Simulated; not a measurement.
# PtPb: single-point calculation

PtPb (4 atoms in the cell), computed with DFT, PBE, plane waves, PAW, spin-orbit coupling, Ueff = 2 eV on Pt d.

The structure derives from an entry of the Crystallography Open Database. Figures and captions count atoms from 1; the log counts them from 0 in places.

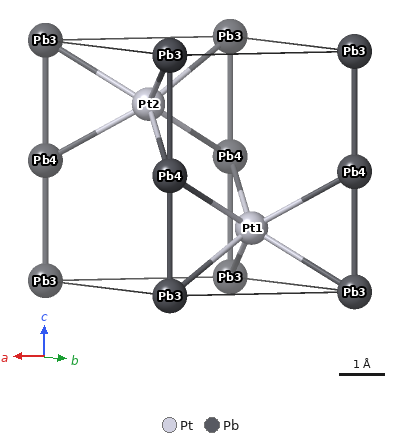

*The input geometry (ball-and-stick view of the cell of the calculation, seen at an oblique angle; atoms are numbered from 1 in the order of the input).*

Near neighbours in the crystal (not all of them lie inside the picture): Pt has 6 Pb at 2.81 Å; Pb has 2 Pb at 2.73 Å and 6 Pt at 2.81 Å.

The input
```yaml
crystal:
  lattice:
    - [4.250001330698, 2.886753697352e-11, 0.0]
    - [-2.125000665374, 3.680609118488, 0.0]
    - [0.0, 0.0, 5.4560005777]
  atoms:
    - { symbol: Pt, position: [0.3333333333333, 0.6666666666667, 0.25] }
    - { symbol: Pt, position: [0.6666666666667, 0.3333333333333, 0.75] }
    - { symbol: Pb, position: [0.0, 0.0, 0.0] }
    - { symbol: Pb, position: [0.0, 0.0, 0.5] }
basis:
  ecutwfc: "500 eV"
  ecutrho_ratio: 4
kpoints:
  mp_grid: { grid: [8, 8, 6] }
hamiltonian:
  xc: pbe
  hubbard: { sites: [{ species: Pt, l: d, u_eff: 2.0 }], double_counting: fll }
scf:
  occupations: { method: methfessel_paxton, width: 0.025 }
output:
  forces: true
  stress: true
magnetization:
  noncollinear: true
  spin_orbit: true
```

Run as:
```bash
dft run input.yaml --threads 8 --pin off --max-ram 15360MiB --backend cpu --events-out ev --progress --plain --runs-dir out
```

The program's output
```
Pt: projections on atomic orbitals take those of the free atom [Kr 4d10 4f14] 5s2 5p6 5d9 6s1, of charge +0.00 (hamiltonian.pseudopotentials.projection_atoms); the dataset's partial waves leave at most 4.2e-6 of an orbital's norm unspanned inside its sphere
Pb: projections on atomic orbitals take those of the free atom [Xe 4f14] 5d10 6s2 6p2, of charge +0.00 (hamiltonian.pseudopotentials.projection_atoms); the dataset's partial waves leave at most 4.5e-6 of an orbital's norm unspanned inside its sphere
Engine: dft, aarch64-unknown-linux-gnu
Pseudopotentials: kind: paw_fr
Pseudopotential: Pt, paw_fr, valence charge 18, recommended cutoff 420 eV (normal), Pt.paw#standard-fr
Pseudopotential: Pb, paw_fr, valence charge 14, recommended cutoff 420 eV (normal), Pb.paw#standard-fr
Functional definition: PBE
  parameter kappa = 0.804
  parameter beta = 0.06672455060314922
  exchange = pbe_x(kappa = kappa, mu = beta*pi^2/3)
  correlation = pbe_c(beta = beta)
non-collinear run that drives no moment, with spin-orbit: no starting moment large enough to seed its density (crystal.atoms[].spin), no starting occupations that ask for one, no magnetisation constraint and no magnetic field, so the semilocal B_xc is pinned to zero
Crystal: 4 atoms, lattice volume = 85.346 Å³
Basis set: ecut = 500 eV, 2197 PW (Γ), exchange–correlation on 64×64×80 points (8 copies of the dense FFT grid, shifted against one another)
Bands: 78, of which v1, the nominal top of the filled ones, is band 64 counted from 1 (63 counted from 0)
Symmetry: 24 space group operations + 24 with time reversal
Magnetic group: BNS 194.264 (UNI 1494), of the structure as read, at distance tolerance 4.4e-5 Å
k-points: 40 of 384
Projection manifold: j_resolved (fully-relativistic pseudo-atomic orbitals)
Non-local potential: Pt, projectors of the file, l = 0: 3, l = 1: 4, l = 2: 4, l = 3: 2
Non-local potential: Pb, projectors of the file, l = 0: 2, l = 1: 4, l = 2: 4, l = 3: 4
PAW form: soft (Blöchl's): semilocal exchange-correlation on the pseudo side does not see the compensation charge
PAW one-centre angular grid: Pt, 590 points (default); XC on 64 Gauss nodes
PAW one-centre angular grid: Pb, 590 points (default); XC on 96 Gauss nodes
Initial density: superposition of atomic densities (chi_scale 0.1, normalization cell, long waves kept (reshape's long-wave potential 0.00 eV rms))
Initial wavefunctions: pseudopotential atomic-orbital guess
Functional: x = pbe(κ = 0.804, μ = 0.2195149727645171), c = pbe(β = 0.06672455060314922)
iter 1 solved again at ethr=8.92e-4 eV; its pass at ethr=3.10e-3 eV (dr2=5.71e-1 eV) is discarded
SCF iter   1: F=—  HF=-49001.728551 eV  |F-HF|=—  |Δ(HF+E_count)|=         —  Δρ=2.69e-2  dr2=5.72e-1  dr2_m=0.00e0 (ungated)  ethr=8.92e-4  |M|=0.00e0 ∫|m|=0.00e0 μB  |m|>n=0.0e0 m-floor=0.0e0 τ_xc=0.0e0  β_m=0.30  ⟨swp⟩=2.4  Hψ=19837  notcnv=0
preconditioner: auto → Resta (q_TF=auto, 2.601 Å⁻¹)  ε∞=5.2  [insulator: Δε(μ)=0.062 eV  Ē_g=13.583 eV  σ=0.025 eV  W_gap=1.04  n_scr=22 (ndim 8)  ℏωp=27.8 eV  f_vac=0.000  D(μ)=0.37/eV (n_scr^D=0)  ε∞_Penn≈5.2]
spin=Noncollinear: Resta preconditioning applied to the charge; magnetization (m_x, m_y, m_z) channels mix plain (no charge-response kernel on spin).
SCF iter   2: F=—  HF=-49001.645415 eV  |F-HF|=—  |Δ(HF+E_count)|=   8.31e-2  S|Δr|=    0.00e0  Δρ=2.00e-2  dr2=2.94e-1  dr2_m=0.00e0 (ungated)  ethr=8.92e-4  |M|=0.00e0 ∫|m|=0.00e0 μB  |m|>n=0.0e0 m-floor=0.0e0 τ_xc=0.0e0  β_m=0.65  ⟨swp⟩=2.7  Hψ=3809  notcnv=0
SCF iter   3: F=—  HF=-49001.613900 eV  |F-HF|=—  |Δ(HF+E_count)|=   3.15e-2  S|Δr|=    0.00e0  Δρ=4.47e-3  dr2=8.35e-3  dr2_m=0.00e0 (ungated)  ethr=4.59e-4  |M|=0.00e0 ∫|m|=0.00e0 μB  |m|>n=0.0e0 m-floor=0.0e0 τ_xc=0.0e0  β_m=0.82  ⟨swp⟩=3.3  Hψ=6272  notcnv=0  defer=2
SCF iter   4: F=—  HF=-49001.613609 eV  |F-HF|=—  |Δ(HF+E_count)|=   2.91e-4  S|Δr|=    0.00e0  Δρ=9.29e-4  dr2=9.16e-4  dr2_m=0.00e0 (ungated)  ethr=1.30e-5  |M|=0.00e0 ∫|m|=0.00e0 μB  |m|>n=0.0e0 m-floor=0.0e0 τ_xc=0.0e0  β_m=0.75  ⟨swp⟩=2.5  Hψ=5705  notcnv=0  defer=44
SCF iter   5: F=—  HF=-49001.613416 eV  |F-HF|=—  |Δ(HF+E_count)|=   1.92e-4  S|Δr|=    0.00e0  Δρ=3.58e-4  dr2=1.02e-4  dr2_m=0.00e0 (ungated)  ethr=1.43e-6  |M|=0.00e0 ∫|m|=0.00e0 μB  |m|>n=0.0e0 m-floor=0.0e0 τ_xc=0.0e0  β_m=0.88  ⟨swp⟩=2.0  Hψ=4806  notcnv=0  defer=44
SCF iter   6: F=—  HF=-49001.613484 eV  |F-HF|=—  |Δ(HF+E_count)|=   6.76e-5  S|Δr|=    0.00e0  Δρ=1.82e-4  dr2=3.66e-5  dr2_m=0.00e0 (ungated)  ethr=1.59e-7  |M|=0.00e0 ∫|m|=0.00e0 μB  |m|>n=0.0e0 m-floor=0.0e0 τ_xc=0.0e0  β_m=0.83  ⟨swp⟩=2.0  Hψ=5355  notcnv=0  defer=44
SCF iter   7: F=—  HF=-49001.613586 eV  |F-HF|=—  |Δ(HF+E_count)|=   1.02e-4  S|Δr|=    0.00e0  Δρ=3.51e-5  dr2=1.65e-6  dr2_m=0.00e0 (ungated)  ethr=5.71e-8  |M|=0.00e0 ∫|m|=0.00e0 μB  |m|>n=0.0e0 m-floor=0.0e0 τ_xc=0.0e0  β_m=0.92  ⟨swp⟩=2.2  Hψ=4414  notcnv=0  defer=44
SCF iter   8: F=—  HF=-49001.613587 eV  |F-HF|=—  |Δ(HF+E_count)|=   1.24e-6  S|Δr|=    0.00e0  Δρ=1.12e-5  dr2=1.30e-7  dr2_m=0.00e0 (ungated)  ethr=2.57e-9  |M|=0.00e0 ∫|m|=0.00e0 μB  |m|>n=0.0e0 m-floor=0.0e0 τ_xc=0.0e0  β_m=0.96  ⟨swp⟩=2.0  Hψ=4183  notcnv=0  defer=44
SCF iter   9: F=-49001.613587 eV  HF=-49001.613587 eV  |F-HF|=4.29e-10  |Δ(HF+E_count)|=   4.83e-9  S|Δr|=    0.00e0  Δρ=2.05e-6  dr2=2.84e-9  dr2_m=0.00e0 (ungated)  ethr=1.56e-10  |M|=0.00e0 ∫|m|=0.00e0 μB  |m|>n=0.0e0 m-floor=0.0e0 τ_xc=0.0e0  ⟨swp⟩=4.9  Hψ=10627  notcnv=0
SCF 1 converged in 9 iterations: F = -49001.613587 eV  dr2 = 2.84e-9
  greatest PAW one-centre occupation: 1.000 electrons in one spin orbital (limit 2), on the Pt atom at site 1 (counted from 0), in its partial waves of l = 0
SCF converged after 9 iterations
Stability not checked: this state was not tested for a lower state beside it, because cold or Methfessel-Paxton smearing, or corrected tetrahedra, fill the levels in a way that the test cannot read (fill_not_monotonic; see scf.lower_state_search)
Magnetization: |M| = 0.0000 μB,  M = (+0.0000, +0.0000, +0.0000) μB
Absolute magnetization: 0.0000 μB (∫|m|)
  site 0: m = (+0.0000, +0.0000, +0.0000) μB, |m| = 0.0000 μB  (R = 1.16 Å)
  site 1: m = (+0.0000, +0.0000, +0.0000) μB, |m| = 0.0000 μB  (R = 1.16 Å)
  site 2: m = (+0.0000, +0.0000, +0.0000) μB, |m| = 0.0000 μB  (R = 1.13 Å)
  site 3: m = (+0.0000, +0.0000, +0.0000) μB, |m| = 0.0000 μB  (R = 1.13 Å)
Free energy (F): -49001.613587 eV
Harris-Foulkes:  -49001.613587 eV  (|F-HF|=4.29e-10)
Internal energy: -49001.613687 eV  (E = F + TS)
E sigma→0 (E₀):  -49001.613612 eV
Entropy (-TS):   0.000100 eV (0.025 meV/atom)
Fermi energy:    15.683380 eV
Step filling:    the computed levels leave a gap of 0.0617 eV = 2.5 smearing widths at the electron count; against every level under it full and every level over it empty, smearing changes F+E_penalty+E_count by +0.052 meV and its σ→0 estimate by +0.027 meV
--- Per-component energies (eV) ---
  E_band       = -470.932101
  E_kinetic    = 1876.320772
  E_local      = -5869.867172  (includes V_loc(G=0)·N_el)
  E_nonlocal   = 1084.528425
  E_hartree    = 2293.775570
  E_xc         = -966.139966
  E_vxc        = -873.070602  (∫ρ·V_xc dr)
  E_hubbard    = 1.408350  (on-site DFT+U / exact-exchange correction)
  E_vhub       = -15.624920  (the Hubbard potential's part of the band-sum identity)
  E_paw        = -39865.418890  (= ΣΔE_a)
  E_vpaw       = -1260.773261  (= ΣTr[D̂ρ^β])
  E_aug_tail   = 0.000306  (compensation charges beyond the density's cutoff)
  E_ewald      = -7556.221081
  E_smearing   = 0.000100  (= −TS)
  E_closure    = 0.000000  (closes the sum)
  Σ components = -49001.613587   (vs F -49001.613587, Δ=0.00e0)
--- Hubbard shell moments (per corrected site; Tr N, ν in electrons; μ in μ_B) ---
  shell 0: Tr N=9.2208  μ_S=(-0.0000, +0.0000, +0.0000)  μ_L=(+0.0000, +0.0000, -0.0000)  μ=(-0.0000, +0.0000, -0.0000)  ν=0.0630 (axis n/a)
  shell 1: Tr N=9.2208  μ_S=(-0.0000, +0.0000, +0.0000)  μ_L=(+0.0000, +0.0000, -0.0000)  μ=(-0.0000, +0.0000, -0.0000)  ν=0.0630 (axis n/a)
--- Forces (eV/Å), atoms counted from 1 ---
  atom   1  Pt     0.00000000     0.00000000     0.00000000
  atom   2  Pt    -0.00000000    -0.00000000     0.00000000
  atom   3  Pb    -0.00000000    -0.00000000     0.00000000
  atom   4  Pb     0.00000000     0.00000000     0.00000000
  max |Σ_I F_I| component: 1.73e-18 eV/Å
--- Stress (GPa, compression-positive) ---
        6.652959      -0.000000       0.000000
       -0.000000       6.652959       0.000000
        0.000000       0.000000      30.460078
  P = ⅓ Tr σ = 14.5887 GPa (145.887 kbar)
Occupation matrices written to [file]
```

Results in brief

- outcome: converged
- space group (tolerance 0.01 Å): P6₃/mmc (194)
- electrons treated: 64
- free energy: −49001.6136 eV
- Fermi energy: 15.683 eV
- net moment of the cell: 0.00 μB
- integrated absolute moment: 0.00 μB
- pressure: 14.59 GPa
- largest force (length of the vector): under 0.001 eV/Å
- hardware: 8 threads of Arm Neoverse V1, 24 GiB of memory available, shared host
- wall time: 18 s (CPU time 2.2 min)
- peak memory: 2 GiB

Notes

Settings chosen away from the usual ones: scf.occupations.method = "methfessel_paxton", scf.occupations.width = 0.025, hamiltonian.hubbard = {"sites": [{"species": "Pt", "l": "d", "u_eff": 2.0}], "double_counting": "fll"}, basis.ecutwfc = "500 eV".
